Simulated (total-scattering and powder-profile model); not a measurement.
# ZnS: the same powder, randomly packed and textured

ZnS in the hexagonal space group P6₃mc; a = 3.820 Å and c = 24.960 Å. The lines were simulated for Cu Kα₁ radiation, once for crystallites that point in all directions alike and once for a sample with a preferred orientation. Lines that stand closer than their width are drawn as one, and each pattern is scaled to its own strongest.

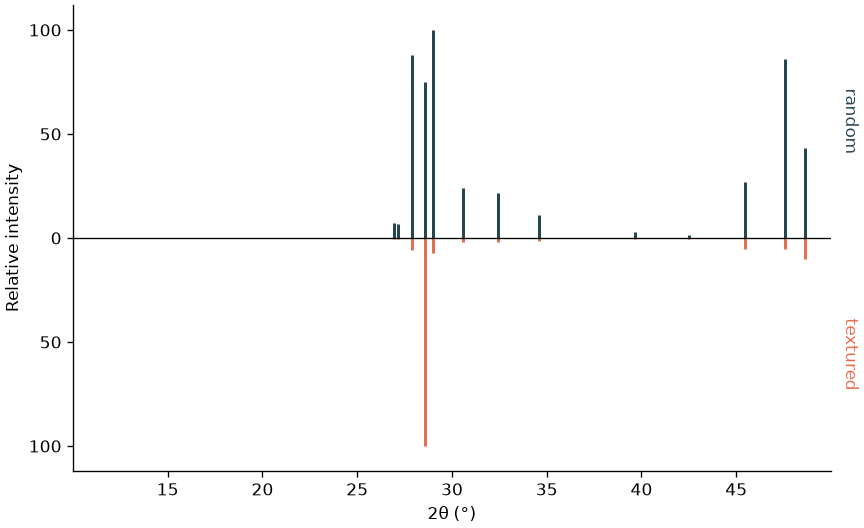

The clearest sign is the peak at 29.0°, (103): 100 % of the strongest in the random powder, 7 % in the textured one. The texture follows the March–Dollase function with parameter 0.5, under 1: crystallites lie mostly with (001) planes parallel to the sample's surface, as plates do, and reflections of planes near to them gain. Positions don't change, so such a pattern still fits the lattice but not the intensities that the structure alone would give. ZnS normally takes another structure (F4̄3m).
